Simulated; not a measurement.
System: EuMn2P2, space group P-3m1.

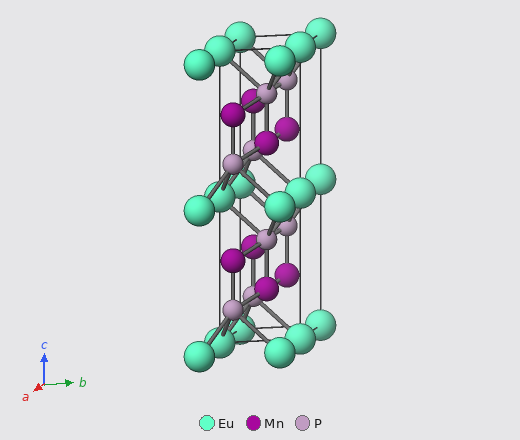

The structure (europium green, manganese purple, phosphorus pink). Bonds to atoms that aren't drawn are left out. 2×1×1 cells are drawn. Some periodic images of atoms are drawn too.

```
Eu Mn P
1.0
     3.90985    0.00000    0.00000
    -1.95493    3.38603    0.00000
     0.00000    0.00000   13.82784
Eu Mn P
2 4 4
Direct
  0.00000 0.00000 0.00000
  0.00000 0.00000 0.50000
  0.66667 0.33333 0.30839
  0.66667 0.33333 0.80839
  0.33333 0.66667 0.19161
  0.33333 0.66667 0.69161
  0.66667 0.33333 0.13926
  0.66667 0.33333 0.63926
  0.33333 0.66667 0.36074
  0.33333 0.66667 0.86074
```

Method: PBEsol with U = 6 eV on Eu f; plane-wave spin-polarised DFT, collinear, default PAW files, self-consistent single point. Settings: cutoff 420 eV, 12×12×3 k-mesh, Fermi-Dirac occupations, smearing width 0.1 eV, search for lower states off, initial order antiferro q=(0,0,1/2) +-+-+-, supercell matrix ([1, 0, 0], [0, 1, 0], [0, 0, 2]), start orbitals atoms, starting moments 7 -7 3.5 -3.5 3.5 -3.5 0 0 0 0 μB. Functional: PBEsol with U = 6 eV on Eu f. The cell is a computed entry of a database, at its computed volume; whether it is the phase that this substance takes at low temperature was not checked, so the results belong to this structure alone. The program's own search for lower states was off in the run that this rests on. The 4f shell is half filled, so it carries no orbital moment to first order.

**Question.** Predict the site moment.

By Hund's rule a half-filled 4f shell holds seven parallel spins, so Eu carries about 7 μB. Opposed moments of equal size cancel, so the cell has no net moment. Of the site moment by atom, the largest in size is 6.81 μB, on Eu1.

Site moment by atom:

```tsv
atom	site moment (μB)
Eu1	6.81
Eu2	-6.81
Mn3	2.28
Mn4	-2.28
Mn5	2.19
Mn6	-2.19
P7	-0.11
P8	0.11
P9	-0.07
P10	0.07
```

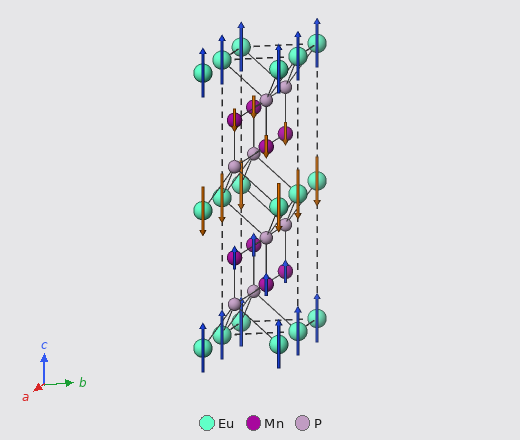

Site moment as arrows, the longest 6.81 μB. Up and down stand for the sign. Arrows give size and sign along the axis of quantisation, drawn up and down the page. Each arrow also spans its atom, so small moments look longer than they are. The two directions have two colours.

Measured cost: 20 s on 8 threads of Arm Neoverse V2, shared host (SCF, PBEsol+U, spin-polarised, EuMn2P2, 10 atoms, k-mesh 12×12×3, cutoff 420 eV).

[Logs and program files are shortened in this print: banners, set-up blocks, solver, clock and traceback lines can be left out without a mark of their own.]

[Logs are printed without paths, hosts, clocks, repeated set-up lines and the standing remarks that a program may print on its own settings, such as how far it seeks lower states.]

[Hosts, paths, dates, database ids (printed as entryN), source tags and the programs' standing remarks are cut or masked in the printed files.]

[Where a cell is said to come from a database of computed structures, the database is the Materials Project.]
